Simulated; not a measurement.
**CH₄GeSe: a spread of methods and bases**

How do the results and run time of CH₄GeSe respond when the settings are drawn wide?

Computed with an electronic-structure code, Gaussian basis. Level: the settings change from run to run.

## (1) The molecule

The structure was relaxed beforehand with PBE0-D4 in a triple-zeta def2 set.

SMILES `[GeH3][CH]=[Se]`, 7 atoms, charge 0, spin multiplicity 1.

Atoms are counted from 1 here; the program's logs count them from 0.

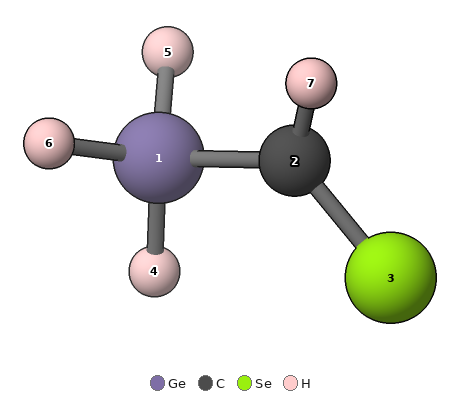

The structure; germanium purple, carbon dark grey, selenium green, hydrogen pink; atoms are numbered from 1 in the order of the file.

Geometry (Å):

```xyz
7
charge 0, multiplicity 1
Ge   -0.6936    0.3165   -0.3352
C     0.9875   -0.3134    0.4339
Se    1.3696   -1.9915    0.7517
H    -1.5700   -0.8946   -0.6615
H    -0.3852    1.1363   -1.6008
H    -1.3848    1.2405    0.6833
H     1.7379    0.4381    0.6829
```

## (2) CAM-B3LYP/def2-SVPD

Set apart from the defaults: charge -1, multiplicity 2.

File in.yaml:

```yaml
crystal:
  periodic: [false, false, false]
  atoms:
    - {symbol: Ge, position_ang: [-0.693619, 0.316495, -0.335208]}
    - {symbol: C, position_ang: [0.987547, -0.313353, 0.433946]}
    - {symbol: Se, position_ang: [1.369592, -1.991492, 0.751735]}
    - {symbol: H, position_ang: [-1.570025, -0.894647, -0.661547]}
    - {symbol: H, position_ang: [-0.385206, 1.136298, -1.600819]}
    - {symbol: H, position_ang: [-1.384786, 1.240478, 0.683284]}
    - {symbol: H, position_ang: [1.737897, 0.438121, 0.682909]}
basis:
  gaussian: {orbitals: def2-SVPD}
total_charge: -1
magnetization: {spin_polarized: true, initial_magnetization: 1}
hamiltonian: {xc: {name: CAM-B3LYP}}
output: {forces: true}
```

Command:

```
$ dft run in.yaml --threads 2 --pin off --events-out ev --progress --plain --max-ram 4352MiB
```

The program printed, cut to the lines that bear on the results:

```text
Functional definition: CAM-B3LYP
  name "CAM-B3LYP"
  cite "Yanai, Tew & Handy, Chem. Phys. Lett. 393, 51 (2004) doi:10.1016/j.cplett.2004.06.011"
  cite "Iikura, Tsuneda, Yanai & Hirao, J. Chem. Phys. 115, 3540 (2001) doi:10.1063/1.1383587"
  cite "Becke, Phys. Rev. A 38, 3098 (1988) doi:10.1103/PhysRevA.38.3098"
  cite "Lee, Yang & Parr, Phys. Rev. B 37, 785 (1988) doi:10.1103/PhysRevB.37.785"
  cite "Vosko, Wilk & Nusair, Can. J. Phys. 58, 1200 (1980) doi:10.1139/p80-159"
[...]
  # Exact exchange under (alpha + beta erf(omega r))/r, Becke's under what is left of 1/r.
[...]
1276 factors; integrals over basis functions are off by at most 1.3e-3 eV
439 factors; integrals over basis functions are off by at most 3.2e-5 eV
[...]
mean field -122959.91237655 eV, -4518.6934346162 hartree, gradient 3.0e-5 eV, S^2 0.757220; 0 other end points of the search recorded, 0 dependent functions left out
[...]
reference -122959.91251043 eV, -4518.6934395360 hartree; 39, 38 occupied and 92, 93 virtual orbitals, 1276 factors
Total energy: -122959.91251043 eV, -4518.6934395360 hartree
Atom 0 at    -0.693619     0.316495    -0.335208 Å, force     1.612574    -0.564500     0.742487 eV/Å
Atom 1 at     0.987547    -0.313353     0.433946 Å, force    -1.307014     2.710144    -0.833859 eV/Å
Atom 2 at     1.369592    -1.991492     0.751735 Å, force     0.658020    -3.011071     0.565271 eV/Å
Atom 3 at    -1.570025    -0.894647    -0.661547 Å, force    -0.249798     0.051942    -0.112096 eV/Å
Atom 4 at    -0.385206     1.136298    -1.600819 Å, force    -0.313494     0.244681    -0.282667 eV/Å
Atom 5 at    -1.384786     1.240478     0.683284 Å, force    -0.430937     0.256548    -0.063232 eV/Å
Atom 6 at     1.737897     0.438121     0.682909 Å, force     0.030650     0.312257    -0.015904 eV/Å
Dipole moment:    -0.509443     0.606775    -0.275469 e Å
```

Wall time 8.5 s (2 threads of Arm Neoverse V1, shared host); peak memory 0.58 GiB.

Largest force 3.134 eV/Å, ⟨S²⟩ 0.757.

## (3) r2SCAN/pcseg-2

This run has D3(BJ) dispersion.

in.yaml, as its differences from that of step 2:

```diff
@@ -11,6 +11,4 @@
 basis:
-  gaussian: {orbitals: def2-SVPD}
-total_charge: -1
-magnetization: {spin_polarized: true, initial_magnetization: 1}
-hamiltonian: {xc: {name: CAM-B3LYP}}
+  gaussian: {orbitals: pcseg-2}
+hamiltonian: {xc: {name: r2SCAN}, dispersion: d3bj}
 output: {forces: true}
```

The command is unchanged.

The program printed, cut to the lines that bear on the results:

```text
Warning: the engine holds no damping parameters fitted to this dispersion correction and functional, so the run takes those fitted to r2scan beside the three-body term, which d3bj leaves out (hamiltonian.dispersion, under Limitations)
Functional definition: r2SCAN
  name "r2SCAN"
  cite "Furness, Kaplan, Ning, Perdew & Sun, J. Phys. Chem. Lett. 11, 8208 (2020) doi:10.1021/acs.jpclett.0c02405"
  cite "Furness, Kaplan, Ning, Perdew & Sun, J. Phys. Chem. Lett. 11, 9248 (2020) doi:10.1021/acs.jpclett.0c03077"
  parent r2scan
[...]
1110 factors; their error is unknown
[...]
mean field -122969.84079939 eV, -4519.0582974260 hartree, gradient 2.8e-5 eV, S^2 0.000000; 0 other end points of the search recorded, 0 dependent functions left out
[...]
reference -122969.84081440 eV, -4519.0582979774 hartree; 38, 38 occupied and 134, 134 virtual orbitals, 1110 factors
Total energy: -122969.88153295 eV, -4519.0597943564 hartree
Atom 0 at    -0.693619     0.316495    -0.335208 Å, force    -0.061129     0.005202    -0.028599 eV/Å
Atom 1 at     0.987547    -0.313353     0.433946 Å, force    -0.064305     0.263237    -0.055757 eV/Å
Atom 2 at     1.369592    -1.991492     0.751735 Å, force     0.067372    -0.291284     0.054770 eV/Å
Atom 3 at    -1.570025    -0.894647    -0.661547 Å, force     0.055891     0.085171     0.022632 eV/Å
Atom 4 at    -0.385206     1.136298    -1.600819 Å, force    -0.019922    -0.039299     0.076514 eV/Å
Atom 5 at    -1.384786     1.240478     0.683284 Å, force     0.040419    -0.043966    -0.063842 eV/Å
Atom 6 at     1.737897     0.438121     0.682909 Å, force    -0.018325     0.020940    -0.005717 eV/Å
Dipole moment:    -0.083391     0.303234    -0.063400 e Å
```

Wall time 6.5 s (2 threads of Arm Neoverse V1, shared host).

Largest force 0.304 eV/Å, dipole 1.54 D.

## (4) r2SCANh/def2-TZVPD

Options: coordinates scaled by 1.12, D3(BJ) with three-body dispersion, relativity set to none.

File in.yaml:

```yaml
crystal:
  periodic: [false, false, false]
  atoms:
    - {symbol: Ge, position_ang: [-0.776853, 0.354475, -0.375433]}
    - {symbol: C, position_ang: [1.106053, -0.350955, 0.486019]}
    - {symbol: Se, position_ang: [1.533943, -2.230471, 0.841943]}
    - {symbol: H, position_ang: [-1.758427, -1.002005, -0.740933]}
    - {symbol: H, position_ang: [-0.431431, 1.272654, -1.792917]}
    - {symbol: H, position_ang: [-1.550960, 1.389335, 0.765278]}
    - {symbol: H, position_ang: [1.946444, 0.490696, 0.764858]}
basis:
  gaussian: {orbitals: def2-TZVPD}
hamiltonian: {xc: {name: r2SCANh}, dispersion: d3bjatm, pseudopotentials: {relativity: none}}
output: {forces: true}
```

The command is unchanged.

The program printed, cut to the lines that bear on the results:

```text
Functional definition: r2SCANh
  name "r2SCANh"
  cite "Bursch, Neugebauer, Ehlert & Grimme, J. Chem. Phys. 156, 134105 (2022) doi:10.1063/5.0086040"
  cite "Furness, Kaplan, Ning, Perdew & Sun, J. Phys. Chem. Lett. 11, 8208 (2020) doi:10.1021/acs.jpclett.0c02405"
  cite "Furness, Kaplan, Ning, Perdew & Sun, J. Phys. Chem. Lett. 11, 9248 (2020) doi:10.1021/acs.jpclett.0c03077"
  parent r2scan
[...]
1213 factors; their error is unknown
[...]
mean field -122965.63281561 eV, -4518.9036568741 hartree, gradient 1.9e-5 eV, S^2 0.000000; 0 other end points of the search recorded, 0 dependent functions left out
[...]
reference -122965.63283191 eV, -4518.9036574732 hartree; 38, 38 occupied and 146, 146 virtual orbitals, 1213 factors
Total energy: -122965.67695867 eV, -4518.9052791017 hartree
Atom 0 at    -0.776853     0.354475    -0.375433 Å, force     0.174286    -0.112840     0.097041 eV/Å
Atom 1 at     1.106053    -0.350955     0.486019 Å, force     1.015742    -1.317306     0.554168 eV/Å
Atom 2 at     1.533943    -2.230471     0.841943 Å, force    -1.029427     4.366651    -0.842611 eV/Å
Atom 3 at    -1.758427    -1.002005    -0.740933 Å, force     1.312532     1.739250     0.492645 eV/Å
Atom 4 at    -0.431431     1.272654    -1.792917 Å, force    -0.386530    -1.173385     1.788470 eV/Å
Atom 5 at    -1.550960     1.389335     0.765278 Å, force     1.008724    -1.317561    -1.404390 eV/Å
Atom 6 at     1.946444     0.490696     0.764858 Å, force    -2.095327    -2.184808    -0.685323 eV/Å
Dipole moment:    -0.143446     0.363454    -0.095033 e Å
```

Wall time 9.5 s (2 threads of Arm Neoverse V1, shared host); peak memory 0.53 GiB.

Largest force 4.565 eV/Å, dipole 1.93 D.

## (5) PBEsol/cc-pVDZ

Options: D3(BJ) with three-body dispersion.

File in.yaml:

```yaml
crystal:
  periodic: [false, false, false]
  atoms:
    - {symbol: Ge, position_ang: [-0.693619, 0.316495, -0.335208]}
    - {symbol: C, position_ang: [0.987547, -0.313353, 0.433946]}
    - {symbol: Se, position_ang: [1.369592, -1.991492, 0.751735]}
    - {symbol: H, position_ang: [-1.570025, -0.894647, -0.661547]}
    - {symbol: H, position_ang: [-0.385206, 1.136298, -1.600819]}
    - {symbol: H, position_ang: [-1.384786, 1.240478, 0.683284]}
    - {symbol: H, position_ang: [1.737897, 0.438121, 0.682909]}
basis:
  gaussian: {orbitals: cc-pVDZ}
hamiltonian: {xc: {name: PBEsol}, dispersion: d3bjatm}
```

Launched as before.

The program printed:

```text
Functional definition: PBEsol
  name "PBEsol"
  cite "Perdew et al., Phys. Rev. Lett. 100, 136406 (2008) doi:10.1103/PhysRevLett.100.136406"
  cite "Perdew, Burke & Ernzerhof, Phys. Rev. Lett. 77, 3865 (1996) doi:10.1103/PhysRevLett.77.3865"
  parent pbesol
  exchange = pbesol_x
  correlation = pbesol_c
1171 factors; their error is unknown
mean field evaluation 1: about -122849.8900 eV, gradient 5.4e1 eV
mean field evaluation 2: about -122821.7308 eV, gradient 9.8e1 eV
mean field evaluation 4: about -122857.4813 eV, gradient 4.6e0 eV
mean field evaluation 8: about -122857.5457 eV, gradient 1.6e-1 eV
mean field evaluation 16: about -122849.8131 eV, gradient 2.8e1 eV
mean field -122857.52572826 eV, -4514.9307946915 hartree, gradient 8.5e-5 eV, S^2 0.000000; 1 other end points of the search recorded, 0 dependent functions left out
reference -122857.52576259 eV, -4514.9307959534 hartree; 38, 38 occupied and 50, 50 virtual orbitals, 1171 factors
Total energy: -122857.59068707 eV, -4514.9331818840 hartree
```

Wall time 1.4 s (2 threads of Arm Neoverse V1, shared host).

## (6) r2SCANh/def2-SVPD

Options: atoms shaken by 0.15 Å, D3(BJ) with three-body dispersion.

File in.yaml:

```yaml
crystal:
  periodic: [false, false, false]
  atoms:
    - {symbol: Ge, position_ang: [-0.628394, 0.293670, -0.516094]}
    - {symbol: C, position_ang: [1.182285, -0.194490, 0.269425]}
    - {symbol: Se, position_ang: [1.480438, -1.921663, 0.696908]}
    - {symbol: H, position_ang: [-1.484192, -0.751249, -0.626046]}
    - {symbol: H, position_ang: [-0.377265, 1.049171, -1.292551]}
    - {symbol: H, position_ang: [-1.281446, 1.135556, 0.640504]}
    - {symbol: H, position_ang: [1.711975, 0.577237, 0.846968]}
basis:
  gaussian: {orbitals: def2-SVPD}
hamiltonian: {xc: {name: r2SCANh}, dispersion: d3bjatm}
output: {forces: true}
```

Launched as before.

The program printed, cut to the lines that bear on the results:

```text
Functional definition: r2SCANh
  name "r2SCANh"
  cite "Bursch, Neugebauer, Ehlert & Grimme, J. Chem. Phys. 156, 134105 (2022) doi:10.1063/5.0086040"
  cite "Furness, Kaplan, Ning, Perdew & Sun, J. Phys. Chem. Lett. 11, 8208 (2020) doi:10.1021/acs.jpclett.0c02405"
  cite "Furness, Kaplan, Ning, Perdew & Sun, J. Phys. Chem. Lett. 11, 9248 (2020) doi:10.1021/acs.jpclett.0c03077"
  parent r2scan
[...]
1277 factors; integrals over basis functions are off by at most 1.1e-3 eV
[...]
mean field -122947.82160613 eV, -4518.2491069987 hartree, gradient 3.0e-5 eV, S^2 0.000000; 0 other end points of the search recorded, 0 dependent functions left out
[...]
reference -122947.82162467 eV, -4518.2491076799 hartree; 38, 38 occupied and 93, 93 virtual orbitals, 1277 factors
Total energy: -122947.86649903 eV, -4518.2507567824 hartree
Atom 0 at    -0.628394     0.293670    -0.516094 Å, force    -0.786006    -9.028326    15.250851 eV/Å
Atom 1 at     1.182285    -0.194490     0.269425 Å, force    -1.748599    -1.543446     0.903027 eV/Å
Atom 2 at     1.480438    -1.921663     0.696908 Å, force     0.238166     1.155691    -0.433806 eV/Å
Atom 3 at    -1.484192    -0.751249    -0.626046 Å, force    -2.359066    -3.522790    -0.747536 eV/Å
Atom 4 at    -0.377265     1.049171    -1.292551 Å, force     4.021055    13.125291   -14.382915 eV/Å
Atom 5 at    -1.281446     1.135556     0.640504 Å, force     0.283041    -0.217056    -0.163957 eV/Å
Atom 6 at     1.711975     0.577237     0.846968 Å, force     0.351408     0.030636    -0.425664 eV/Å
Dipole moment:    -0.208154     0.326434    -0.211060 e Å
```

Run time: 7 s. Hardware: 2 threads of Arm Neoverse V1, shared host.

Largest force 19.882 eV/Å, dipole 2.12 D.

(Part 1 of 2 ends here.)
